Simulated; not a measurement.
# CdS2O2: from a guess to a relaxed structure, part 2 of 3

The task: take a trial cell of CdS2O2 to zero force and stress.

DFT PBE, scalar-relativistic, plane waves, PAW. The steps go on from the part before.

## (4) A loose first relaxation

File input.yaml:

```yaml
crystal:
  lattice:
    - [3.85734056, 0.0, 0.0]
    - [-1.92867028, 3.34055491, 0.0]
    - [0.0, 0.0, 6.61406994]
  atoms:
    - { symbol: Cd, position: [0.0, 0.0, 0.5] }
    - { symbol: S, position: [0.66666667, 0.33333333, 0.78038365] }
    - { symbol: S, position: [0.33333333, 0.66666667, 0.21961635] }
    - { symbol: O, position: [0.66666667, 0.33333333, 0.12817463] }
    - { symbol: O, position: [0.33333333, 0.66666667, 0.87182537] }
basis:
  ecutwfc: 420
kpoints:
  mp_grid: { grid: [6, 6, 4] }
hamiltonian:
  xc: pbe
scf:
  occupations: { method: gaussian, width: 0.1 }
  lower_state_search: "off"
output:
  forces: true
  stress: true
  eigenvalues: true
relax:
  adjacent_minimum: "off"
  f_tol: 0.04
  max_steps: 70
  cell: { stress_tol: 0.4 }
```

Command:

```console
$ dft run input.yaml --threads 1 --pin off --max-ram 2560MiB --backend cpu --events-out ev --progress --plain --runs-dir out
```

Log:

```text
Warning: RAYON_NUM_THREADS=1 ignored (pool sized by the plan → 1); use --threads N
Engine: dft, x86_64-unknown-linux-gnu
[... 5 set-up lines as earlier in the session ...]
  parameter kappa = 0.804
  parameter beta = 0.06672455060314922
  exchange = pbe_x(kappa = kappa, mu = beta*pi^2/3)
  correlation = pbe_c(beta = beta)
Crystal: 5 atoms, lattice volume = 85.227 Å³
Basis set: ecut = 420 eV, 1655 PW (Γ), exchange–correlation on 54×54×90 points (8 copies of the dense FFT grid, shifted against one another)
Bands: 27, of which v1, the nominal top of the filled ones, is band 22 counted from 1 (21 counted from 0)
[... 1 set-up line as earlier in the session ...]
Space group: P-3m1 (ITA 164), of the structure as read, at distance tolerance 4.4e-5 Å
k-points: 24 of 144
Non-local potential: Cd, projectors of the file, l = 0: 3, l = 1: 2, l = 2: 2, l = 3: 1
Non-local potential: S, projectors of the file, l = 0: 2, l = 1: 2, l = 2: 2
Non-local potential: O, projectors of the file, l = 0: 2, l = 1: 2, l = 2: 1
PAW form: soft (Blöchl's): semilocal exchange-correlation on the pseudo side does not see the compensation charge
PAW one-centre angular grid: Cd, 590 points (default); XC on 64 Gauss nodes
PAW one-centre angular grid: S, 110 points (default); XC on 64 Gauss nodes
PAW one-centre angular grid: O, 110 points (default); XC on 64 Gauss nodes
Initial density: superposition of atomic densities (neutral atoms: chi_scale 0, normalization atom), corrected by the library's trained network
Initial wavefunctions: pseudopotential atomic-orbital guess
Functional: x = pbe(κ = 0.804, μ = 0.2195149727645171), c = pbe(β = 0.06672455060314922)
SCF iter   1: F=—  HF=-11184.642974 eV  |F-HF|=—  |Δ(HF+E_count)|=         —  Δρ=3.96e-3  dr2=2.12e-2  ethr=1.77e-3  ⟨swp⟩=5.3  Hψ=2580  notcnv=0
preconditioner: auto → LDOS  [metal: Δε(μ)=0.004 eV  Ē_g=9.210 eV  σ=0.100 eV  W_gap=0.03  n_scr=22 (ndim 8)  ℏωp=24.1 eV  f_vac=0.034  D(μ)=6.19/eV (n_scr^D=66)  β→1.0]
SCF iter   2: F=—  HF=-11184.640835 eV  |F-HF|=—  |Δ(HF+E_count)|=   2.14e-3  Δρ=1.98e-3  dr2=3.54e-3  ethr=4.81e-5  ⟨swp⟩=2.8  Hψ=1284  notcnv=0
SCF iter   3: F=—  HF=-11184.641011 eV  |F-HF|=—  |Δ(HF+E_count)|=   1.75e-4  Δρ=1.57e-3  dr2=1.78e-3  ethr=8.03e-6  ⟨swp⟩=2.0  Hψ=937  notcnv=0
SCF iter   4: F=—  HF=-11184.640562 eV  |F-HF|=—  |Δ(HF+E_count)|=   4.48e-4  Δρ=6.52e-4  dr2=4.24e-4  ethr=4.04e-6  ⟨swp⟩=2.0  Hψ=1015  notcnv=0
SCF iter   5: F=—  HF=-11184.640508 eV  |F-HF|=—  |Δ(HF+E_count)|=   5.41e-5  Δρ=2.60e-4  dr2=9.33e-5  ethr=9.64e-7  ⟨swp⟩=2.0  Hψ=766  notcnv=0
SCF iter   6: F=—  HF=-11184.640530 eV  |F-HF|=—  |Δ(HF+E_count)|=   2.21e-5  Δρ=8.82e-5  dr2=7.38e-6  ethr=2.12e-7  ⟨swp⟩=1.1  Hψ=648  notcnv=0
SCF iter   7: F=—  HF=-11184.640530 eV  |F-HF|=—  |Δ(HF+E_count)|=   1.08e-7  Δρ=2.21e-5  dr2=8.16e-7  ethr=1.68e-8  ⟨swp⟩=2.6  Hψ=1034  notcnv=0
SCF iter   8: F=-11184.640530 eV  HF=-11184.640530 eV  |F-HF|=3.67e-10  |Δ(HF+E_count)|=   8.17e-9  Δρ=6.93e-6  dr2=4.74e-8  ethr=2.27e-10  ⟨swp⟩=3.3  Hψ=2418  notcnv=0
SCF 1 converged in 8 iterations: F = -11184.640530 eV  dr2 = 4.74e-8
relax step   1: F+E_penalty+E_count = -11184.64053006 eV  Δ(F+E_penalty+E_count) = +0.000e0 eV  max|allowed force component| = 7.274e-1 eV/Å  Δτ_max = 0.0000 Å  P = -7.238 GPa  Ω = 85.227 Å³  (8 SCF iters, dr2 threshold 1.00e-7 eV, accepted)
Crystal: 5 atoms, lattice volume = 78.951 Å³
Basis set: ecut = 420 eV, 1521 PW (Γ), exchange–correlation on 54×54×90 points (8 copies of the dense FFT grid, shifted against one another)
Initial density: handed on by an earlier stage of this run
Initial wavefunctions: those handed on with the density
iter 1 solved again at ethr=2.02e-4 eV; its pass at ethr=3.10e-3 eV (dr2=8.89e-2 eV) is discarded
SCF iter   1: F=—  HF=-11185.090399 eV  |F-HF|=—  |Δ(HF+E_count)|=         —  Δρ=1.31e-2  dr2=8.95e-2  ethr=2.02e-4  ⟨swp⟩=1.0  Hψ=3230  notcnv=0
preconditioner: auto → LDOS  [metal: Δε(μ)=0.045 eV  Ē_g=9.670 eV  σ=0.100 eV  W_gap=0.24  n_scr=22 (ndim 8)  ℏωp=25.1 eV  f_vac=0.027  D(μ)=3.95/eV (n_scr^D=36)  β→1.0]
SCF iter   2: F=—  HF=-11185.073110 eV  |F-HF|=—  |Δ(HF+E_count)|=   1.73e-2  Δρ=5.74e-3  dr2=1.56e-2  ethr=2.02e-4  ⟨swp⟩=2.0  Hψ=1187  notcnv=0
SCF iter   3: F=—  HF=-11185.069051 eV  |F-HF|=—  |Δ(HF+E_count)|=   4.06e-3  Δρ=1.71e-3  dr2=2.49e-3  ethr=3.54e-5  ⟨swp⟩=2.0  Hψ=1229  notcnv=0
SCF iter   4: F=—  HF=-11185.068586 eV  |F-HF|=—  |Δ(HF+E_count)|=   4.65e-4  Δρ=7.34e-4  dr2=4.49e-4  ethr=5.67e-6  ⟨swp⟩=2.0  Hψ=1021  notcnv=0
SCF iter   5: F=—  HF=-11185.068403 eV  |F-HF|=—  |Δ(HF+E_count)|=   1.82e-4  Δρ=1.94e-4  dr2=3.59e-5  ethr=1.02e-6  ⟨swp⟩=2.3  Hψ=928  notcnv=0
SCF iter   6: F=—  HF=-11185.068398 eV  |F-HF|=—  |Δ(HF+E_count)|=   5.03e-6  Δρ=4.61e-5  dr2=1.99e-6  ethr=8.16e-8  ⟨swp⟩=2.2  Hψ=820  notcnv=0
SCF iter   7: F=-11185.068398 eV  HF=-11185.068398 eV  |F-HF|=1.57e-8  |Δ(HF+E_count)|=   8.22e-8  Δρ=1.15e-5  dr2=6.92e-8  ethr=1.14e-9  ⟨swp⟩=5.5  Hψ=2778  notcnv=0
SCF 2 converged in 7 iterations: F = -11185.068398 eV  dr2 = 6.92e-8
relax step   2: F+E_penalty+E_count = -11185.06839825 eV  Δ(F+E_penalty+E_count) = -4.279e-1 eV  max|allowed force component| = 6.022e-1 eV/Å  Δτ_max = 0.1257 Å  P = -2.768 GPa  Ω = 78.951 Å³  energy of the carried Pulay correction = +1.195e-2 eV  (7 SCF iters, dr2 threshold 5.00e-7 eV, accepted)
Crystal: 5 atoms, lattice volume = 74.083 Å³
Basis set: ecut = 420 eV, 1449 PW (Γ), exchange–correlation on 54×54×90 points (8 copies of the dense FFT grid, shifted against one another)
iter 1 solved again at ethr=4.50e-4 eV; its pass at ethr=3.10e-3 eV (dr2=1.98e-1 eV) is discarded
SCF iter   1: F=—  HF=-11185.224632 eV  |F-HF|=—  |Δ(HF+E_count)|=         —  Δρ=2.32e-2  dr2=2.00e-1  ethr=4.50e-4  ⟨swp⟩=1.0  Hψ=3222  notcnv=0
preconditioner: auto → LDOS  [metal: Δε(μ)=0.032 eV  Ē_g=10.015 eV  σ=0.100 eV  W_gap=0.18  n_scr=22 (ndim 8)  ℏωp=25.9 eV  f_vac=0.026  D(μ)=3.05/eV (n_scr^D=22)  β→1.0]
SCF iter   2: F=—  HF=-11185.184288 eV  |F-HF|=—  |Δ(HF+E_count)|=   4.03e-2  Δρ=1.03e-2  dr2=5.90e-2  ethr=4.50e-4  ⟨swp⟩=2.0  Hψ=1190  notcnv=0
SCF iter   3: F=—  HF=-11185.167691 eV  |F-HF|=—  |Δ(HF+E_count)|=   1.66e-2  Δρ=2.39e-3  dr2=4.50e-3  ethr=1.34e-4  ⟨swp⟩=2.0  Hψ=1129  notcnv=0
SCF iter   4: F=—  HF=-11185.166485 eV  |F-HF|=—  |Δ(HF+E_count)|=   1.21e-3  Δρ=6.97e-4  dr2=4.44e-4  ethr=1.02e-5  ⟨swp⟩=2.0  Hψ=1083  notcnv=0
SCF iter   5: F=—  HF=-11185.166330 eV  |F-HF|=—  |Δ(HF+E_count)|=   1.55e-4  Δρ=2.37e-4  dr2=5.52e-5  ethr=1.01e-6  ⟨swp⟩=2.1  Hψ=817  notcnv=0
SCF iter   6: F=—  HF=-11185.166323 eV  |F-HF|=—  |Δ(HF+E_count)|=   7.65e-6  Δρ=4.86e-5  dr2=1.61e-6  ethr=1.25e-7  ⟨swp⟩=2.5  Hψ=992  notcnv=0
SCF iter   7: F=-11185.166323 eV  HF=-11185.166323 eV  |F-HF|=1.41e-8  |Δ(HF+E_count)|=   2.00e-8  Δρ=1.03e-5  dr2=3.84e-8  ethr=1.14e-9  ⟨swp⟩=5.8  Hψ=2760  notcnv=0
SCF 3 converged in 7 iterations: F = -11185.166323 eV  dr2 = 3.84e-8
relax step   3: F+E_penalty+E_count = -11185.16632280 eV  Δ(F+E_penalty+E_count) = -9.792e-2 eV  max|allowed force component| = 6.575e-1 eV/Å  Δτ_max = 0.1649 Å  P = +2.695 GPa  Ω = 74.083 Å³  energy of the carried Pulay correction = +2.186e-2 eV  (7 SCF iters, dr2 threshold 5.00e-7 eV, accepted)
[... from here on, the SCF cycles and remarks between the steps are left out ...]
relax step   4: F+E_penalty+E_count = -11185.28909989 eV  Δ(F+E_penalty+E_count) = -1.228e-1 eV  max|allowed force component| = 5.609e-1 eV/Å  Δτ_max = 0.0327 Å  P = +2.983 GPa  Ω = 74.324 Å³  energy of the carried Pulay correction = +2.136e-2 eV  (6 SCF iters, dr2 threshold 5.00e-7 eV, accepted)
relax step   5: F+E_penalty+E_count = -11185.42598338 eV  Δ(F+E_penalty+E_count) = -1.369e-1 eV  max|allowed force component| = 4.748e-1 eV/Å  Δτ_max = 0.0412 Å  P = +2.070 GPa  Ω = 75.638 Å³  energy of the carried Pulay correction = +1.863e-2 eV  (7 SCF iters, dr2 threshold 5.00e-7 eV, accepted)
relax step   6: F+E_penalty+E_count = -11185.62083814 eV  Δ(F+E_penalty+E_count) = -1.949e-1 eV  max|allowed force component| = 2.454e-1 eV/Å  Δτ_max = 0.0640 Å  P = +0.703 GPa  Ω = 77.886 Å³  energy of the carried Pulay correction = +1.406e-2 eV  (7 SCF iters, dr2 threshold 5.00e-7 eV, accepted)
relax step   7: F+E_penalty+E_count = -11185.73611143 eV  Δ(F+E_penalty+E_count) = -1.153e-1 eV  max|allowed force component| = 5.803e-2 eV/Å  Δτ_max = 0.0576 Å  P = +0.662 GPa  Ω = 79.334 Å³  energy of the carried Pulay correction = +1.119e-2 eV  (7 SCF iters, dr2 threshold 5.00e-7 eV, accepted)
relax step   8: F+E_penalty+E_count = -11185.77164472 eV  Δ(F+E_penalty+E_count) = -3.553e-2 eV  max|allowed force component| = 1.788e-1 eV/Å  Δτ_max = 0.0309 Å  P = +0.103 GPa  Ω = 81.570 Å³  energy of the carried Pulay correction = +6.850e-3 eV  (7 SCF iters, dr2 threshold 5.00e-7 eV, accepted)
relax step   9: F+E_penalty+E_count = -11185.77427283 eV  Δ(F+E_penalty+E_count) = -2.628e-3 eV  max|allowed force component| = 1.188e-1 eV/Å  Δτ_max = 0.0254 Å  P = -0.683 GPa  Ω = 82.268 Å³  energy of the carried Pulay correction = +5.520e-3 eV  (7 SCF iters, dr2 threshold 5.00e-7 eV, accepted)
relax step  10: F+E_penalty+E_count = -11185.77853901 eV  Δ(F+E_penalty+E_count) = -4.266e-3 eV  max|allowed force component| = 1.954e-2 eV/Å  Δτ_max = 0.0172 Å  P = +0.085 GPa  Ω = 81.736 Å³  energy of the carried Pulay correction = +6.533e-3 eV  (6 SCF iters, dr2 threshold 5.00e-7 eV, accepted)
relax step  11: F+E_penalty+E_count = -11185.81615652 eV  Δ(F+E_penalty+E_count) = -3.762e-2 eV  max|allowed force component| = 1.583e-2 eV/Å  Δτ_max = 0.0000 Å  P = +0.598 GPa  Ω = 81.736 Å³  stress off target by 1.71e0 GPa  SCF on the basis re-selected at this cell (its energy is not comparable with the rows above)  (7 SCF iters)
relax step  12: F+E_penalty+E_count = -11185.83227347 eV  Δ(F+E_penalty+E_count) = -1.612e-2 eV  max|allowed force component| = 1.937e-2 eV/Å  Δτ_max = 0.0145 Å  P = +0.308 GPa  Ω = 83.429 Å³  energy of the carried Pulay correction = -4.525e-3 eV  (7 SCF iters, dr2 threshold 5.00e-7 eV, accepted)
relax step  13: F+E_penalty+E_count = -11185.83478128 eV  Δ(F+E_penalty+E_count) = -2.508e-3 eV  max|allowed force component| = 3.417e-3 eV/Å  Δτ_max = 0.0130 Å  P = +0.056 GPa  Ω = 84.829 Å³  energy of the carried Pulay correction = -8.194e-3 eV  (7 SCF iters, dr2 threshold 5.00e-7 eV, accepted)
relax step  14: F+E_penalty+E_count = -11185.85075594 eV  Δ(F+E_penalty+E_count) = -1.597e-2 eV  max|allowed force component| = 4.150e-3 eV/Å  Δτ_max = 0.0000 Å  P = +0.313 GPa  Ω = 84.829 Å³  stress off target by 7.70e-1 GPa  SCF on the basis re-selected at this cell (its energy is not comparable with the rows above)  (7 SCF iters)
relax step  15: F+E_penalty+E_count = -11185.85511413 eV  Δ(F+E_penalty+E_count) = -4.358e-3 eV  max|allowed force component| = 1.208e-2 eV/Å  Δτ_max = 0.0083 Å  P = +0.159 GPa  Ω = 86.407 Å³  energy of the carried Pulay correction = -4.401e-3 eV  (6 SCF iters, dr2 threshold 5.00e-7 eV, accepted)
relax step  16: F+E_penalty+E_count = -11185.85295621 eV  Δ(F+E_penalty+E_count) = +2.158e-3 eV  max|allowed force component| = 4.764e-2 eV/Å  Δτ_max = 0.0049 Å  P = +0.058 GPa  Ω = 87.958 Å³  energy of the carried Pulay correction = -9.397e-3 eV  (6 SCF iters, dr2 threshold 4.18e-7 eV, accepted)
relax step  17: F+E_penalty+E_count = -11185.85375669 eV  Δ(F+E_penalty+E_count) = -8.005e-4 eV  max|allowed force component| = 1.698e-2 eV/Å  Δτ_max = 0.0098 Å  P = -0.001 GPa  Ω = 87.861 Å³  energy of the carried Pulay correction = -9.026e-3 eV  (6 SCF iters, dr2 threshold 1.42e-7 eV, accepted)
relax step  18: F+E_penalty+E_count = -11185.86933308 eV  Δ(F+E_penalty+E_count) = -1.558e-2 eV  max|allowed force component| = 1.572e-2 eV/Å  Δτ_max = 0.0000 Å  P = +0.141 GPa  Ω = 87.861 Å³  stress off target by 5.07e-1 GPa  SCF on the basis re-selected at this cell (its energy is not comparable with the rows above)  (7 SCF iters)
relax step  19: F+E_penalty+E_count = -11185.87092279 eV  Δ(F+E_penalty+E_count) = -1.590e-3 eV  max|allowed force component| = 3.295e-2 eV/Å  Δτ_max = 0.0177 Å  P = -0.215 GPa  Ω = 89.635 Å³  energy of the carried Pulay correction = -4.860e-3 eV  (7 SCF iters, dr2 threshold 5.00e-7 eV, accepted)
relax step  20: F+E_penalty+E_count = -11185.86650208 eV  Δ(F+E_penalty+E_count) = +4.421e-3 eV  max|allowed force component| = 6.067e-2 eV/Å  Δτ_max = 0.0126 Å  P = +0.651 GPa  Ω = 90.209 Å³  energy of the carried Pulay correction = -7.391e-3 eV  (8 SCF iters, rejected (line search))
relax step  21: F+E_penalty+E_count = -11185.87039744 eV  Δ(F+E_penalty+E_count) = +5.254e-4 eV  max|allowed force component| = 3.747e-3 eV/Å  Δτ_max = 0.0064 Å  P = -0.036 GPa  Ω = 90.074 Å³  energy of the carried Pulay correction = -6.399e-3 eV  (8 SCF iters, accepted)
iter 1 solved again at ethr=9.99e-8 eV; its pass at ethr=3.10e-3 eV (dr2=4.40e-5 eV) is discarded
SCF iter   1: F=—  HF=-11185.880526 eV  |F-HF|=—  |Δ(HF+E_count)|=         —  Δρ=4.02e-4  dr2=2.15e-5  ethr=9.99e-8  ⟨swp⟩=3.7  Hψ=4549  notcnv=0
preconditioner: auto → LDOS  [metal: Δε(μ)=0.096 eV  Ē_g=9.865 eV  σ=0.100 eV  W_gap=0.44  n_scr=24 (ndim 8)  ℏωp=23.5 eV  f_vac=0.123  D(μ)=2.37/eV (n_scr^D=12)  β→1.0]
SCF iter   2: F=—  HF=-11185.880701 eV  |F-HF|=—  |Δ(HF+E_count)|=   1.75e-4  Δρ=1.14e-4  dr2=8.64e-6  ethr=4.89e-8  ⟨swp⟩=2.0  Hψ=1077  notcnv=0
SCF iter   3: F=—  HF=-11185.880708 eV  |F-HF|=—  |Δ(HF+E_count)|=   6.58e-6  Δρ=2.27e-5  dr2=6.78e-7  ethr=1.96e-8  ⟨swp⟩=2.3  Hψ=901  notcnv=0
SCF iter   4: F=—  HF=-11185.880698 eV  |F-HF|=—  |Δ(HF+E_count)|=   1.02e-5  Δρ=1.53e-5  dr2=4.35e-7  ethr=1.54e-9  ⟨swp⟩=2.0  Hψ=1112  notcnv=0
SCF iter   5: F=—  HF=-11185.880697 eV  |F-HF|=—  |Δ(HF+E_count)|=   6.03e-8  Δρ=5.91e-6  dr2=6.41e-8  ethr=9.90e-10  ⟨swp⟩=2.0  Hψ=941  notcnv=0
SCF iter   6: F=—  HF=-11185.880697 eV  |F-HF|=—  |Δ(HF+E_count)|=   7.57e-9  Δρ=1.83e-6  dr2=3.64e-9  ethr=1.46e-10  ⟨swp⟩=1.6  Hψ=674  notcnv=0
SCF iter   7: F=-11185.880697 eV  HF=-11185.880697 eV  |F-HF|=5.46e-11  |Δ(HF+E_count)|=  6.84e-10  Δρ=2.60e-7  dr2=1.17e-10  ethr=7.27e-12  ⟨swp⟩=4.0  Hψ=2100  notcnv=0
SCF 22 converged in 7 iterations: F = -11185.880697 eV  dr2 = 1.17e-10
relax step  22: F+E_penalty+E_count = -11185.88069747 eV  Δ(F+E_penalty+E_count) = -1.030e-2 eV  max|allowed force component| = 4.747e-3 eV/Å  Δτ_max = 0.0000 Å  P = +0.051 GPa  Ω = 90.074 Å³  stress off target by 3.12e-1 GPa  SCF on the basis re-selected at this cell (its energy is not comparable with the rows above)  (7 SCF iters)
basis re-selected at this cell: Δ(F+E_penalty+E_count) = -1.030e-2 eV, ΔP = +0.087 GPa vs the last step (what re-selecting the basis moved, of the pressure what is left beyond the Pulay correction that the steps carried, after the strain that the cell walked since its last selection, with what the two solves' SCF thresholds leave and, on support functions, any second-order correction that the steps lacked; it is no measure of the basis error at this ecutwfc). This SCF's stress stands 3.12e-1 GPa from its target on what of the cell is left free (relax.cell.stress_tol is 4.00e-1 GPa) and its largest allowed force component is 4.75e-3 eV/Å (relax.f_tol is 4.00e-2 eV/Å): within both
SCF converged after 7 iterations
Free energy (F): -11185.880697 eV
Harris-Foulkes:  -11185.880697 eV  (|F-HF|=5.46e-11)
Internal energy: -11185.868867 eV  (E = F + TS)
E sigma→0 (E₀):  -11185.874782 eV
Entropy (-TS):   -0.011830 eV (-2.366 meV/atom)
Fermi energy:    6.693834 eV
--- Per-component energies (eV) ---
  E_band       = -573.364085
  E_kinetic    = 1052.834297
  E_local      = -5867.273142  (includes V_loc(G=0)·N_el)
  E_nonlocal   = 188.667742
  E_hartree    = 2623.900292
  E_xc         = -512.906286
  E_vxc        = -577.276342  (∫ρ·V_xc dr)
  E_paw        = -5596.322553  (= ΣΔE_a)
  E_vpaw       = -618.121689  (= ΣTr[D̂ρ^β])
  E_aug_tail   = 0.004464  (compensation charges beyond the density's cutoff)
  E_ewald      = -3074.773681
  E_smearing   = -0.011830  (= −TS)
  E_closure    = 0.000000  (closes the sum)
  Σ components = -11185.880697   (vs F -11185.880697, Δ=0.00e0)
--- Forces (eV/Å), atoms counted from 1 ---
  atom   1  Cd     0.00000000     0.00000000     0.00000000
  atom   2  S     -0.00000000    -0.00000000     0.00392667
  atom   3  S      0.00000000     0.00000000    -0.00392667
  atom   4  O     -0.00000000    -0.00000000     0.00474678
  atom   5  O      0.00000000     0.00000000    -0.00474678
  max |Σ_I F_I| component: 7.40e-17 eV/Å
--- Stress (GPa, compression-positive) ---
       -0.079080       0.000000       0.000000
        0.000000      -0.079080      -0.000000
        0.000000      -0.000000       0.312343
  P = ⅓ Tr σ = 0.0514 GPa (0.514 kbar)
--- Band table (eV; the first three rows and the last of 24) ---
  k-point 0: bands = ["-95.6863", "-56.7498", "-56.7498", "-56.7396", "-13.3543", "-13.3116", "-4.6421", "-4.4121", "-1.8297", "-1.7185", "-1.7185", "-1.4836", "-1.4836", "0.7446", "1.1247", "1.1247", "1.1251", "1.1251", "2.1109", "3.7983", "5.8063", "6.9407", "6.9407", "7.0959", "7.0959", "7.8535", "12.7762"]
  k-point 1: bands = ["-95.6863", "-56.7498", "-56.7498", "-56.7396", "-13.3498", "-13.3161", "-4.6476", "-4.4052", "-1.8297", "-1.7185", "-1.7185", "-1.4836", "-1.4836", "0.8343", "1.1117", "1.1117", "1.1383", "1.1383", "1.8785", "3.9762", "5.8348", "6.9506", "6.9506", "7.0856", "7.0856", "7.8569", "12.2010"]
  k-point 2: bands = ["-95.6863", "-56.7498", "-56.7498", "-56.7396", "-13.3434", "-13.3226", "-4.6528", "-4.3986", "-1.8296", "-1.7185", "-1.7185", "-1.4836", "-1.4836", "0.9645", "1.1061", "1.1061", "1.1439", "1.1439", "1.6309", "4.1277", "5.8674", "6.9621", "6.9621", "7.0735", "7.0735", "7.8610", "11.8177"]
  k-point 23: bands = ["-95.6859", "-56.7546", "-56.7546", "-56.7389", "-12.2286", "-12.2286", "-7.0527", "-7.0527", "-1.8298", "-1.6958", "-1.6958", "-1.5904", "-1.5904", "-1.1356", "-0.8021", "2.7656", "2.7656", "3.1046", "3.1046", "6.0443", "6.2670", "6.2670", "6.9532", "6.9532", "7.9643", "10.2677", "10.2677"]
--- Relaxed structure (18 steps of the walk, 17 accepted, 4 SCFs on fresh bases) ---
  F+E_penalty+E_count = -11185.88069747 eV   max|allowed force component| = 4.747e-3 eV/Å   (the final SCF, on the basis selected at the relaxed cell)
  cell:  # Å, volume = 90.0741 Å³
    - [3.4547696354613864, 2.683407581592221e-33, -2.2395726709802442e-32]
    - [-1.7273848177306932, 2.991918268532665, 2.484277570347591e-32]
    - [-8.104797581443019e-33, 2.9138677018997544e-32, 8.714271163083177]
  atoms:
    - { symbol: Cd, position: [-1.2187270442524545e-32, 1.0492845021465827e-33, 0.5] }
    - { symbol: S, position: [0.6666666666666665, 0.3333333333333333, 0.7564615319682023] }
    - { symbol: S, position: [0.3333333333333333, 0.6666666666666666, 0.2435384680317978] }
    - { symbol: O, position: [0.6666666666666665, 0.3333333333333333, 0.19456762051734963] }
    - { symbol: O, position: [0.3333333333333333, 0.6666666666666666, 0.8054323794826506] }
```

Wall time 2.5 min (1 thread of Intel Xeon at 2.50GHz (Skylake/Cascade Lake), shared host); peak memory 0.41 GiB.

Relaxation path:

```csv
step,energy from step 1 (eV/cell),largest force component (eV/Å),pressure (GPa),volume (Å³)
1,0.0000,0.7274,-7.24,85.23
2,-0.4279,0.6022,-2.77,78.95
3,-0.5258,0.6575,2.69,74.08
4,-0.6486,0.5609,2.98,74.32
5,-0.7855,0.4748,2.07,75.64
6,-0.9803,0.2454,0.70,77.89
7,-1.0956,0.0580,0.66,79.33
8,-1.1311,0.1788,0.10,81.57
9,-1.1337,0.1188,-0.68,82.27
10,-1.1380,0.0195,0.08,81.74
11,-1.1756,0.0158,0.60,81.74
12,-1.1917,0.0194,0.31,83.43
13,-1.1943,0.0034,0.06,84.83
14,-1.2102,0.0042,0.31,84.83
15,-1.2146,0.0121,0.16,86.41
16,-1.2124,0.0476,0.06,87.96
17,-1.2132,0.0170,0.00,87.86
18,-1.2288,0.0157,0.14,87.86
19,-1.2304,0.0330,-0.22,89.63
20,-1.2260,0.0607,0.65,90.21
21,-1.2299,0.0037,-0.04,90.07
22,-1.2402,0.0047,0.05,90.07
```

Step 1 is the start. Steps 11, 14, 18, 22 each repeat the geometry before them on a plane-wave basis chosen anew, so the energy can jump there without any move. Step 20 was tried and not accepted. The walk judges its steps with a correction for the finite basis (Pulay term) that this column leaves out, so accepted steps can climb here and lower ones be refused.

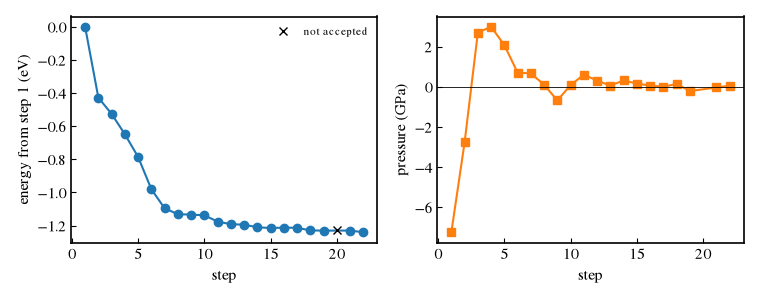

Energy and pressure along the relaxation.

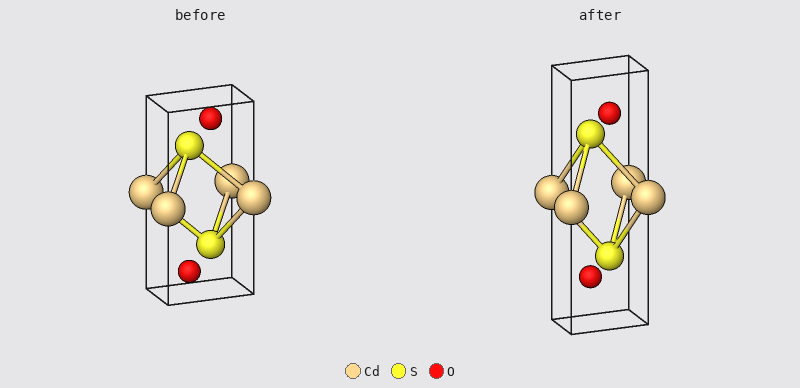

Before and after, at one scale.

|  | before | after | change |
| --- | --- | --- | --- |
| a (Å) | 3.857 | 3.455 | -10.4 % |
| b (Å) | 3.857 | 3.455 | -10.4 % |
| c (Å) | 6.614 | 8.714 | +31.8 % |
| volume (Å³/atom) | 17.05 | 18.01 | +5.7 % |
| shortest distance (Å) | 2.300 | 2.040 | -11.3 % |
| space group (0.01 Å) | P-3m1 | P-3m1 | same |

Forces and stress were held to the start's 12 operations: a distortion of lower symmetry was not tested.

[end of part 2 of 3]
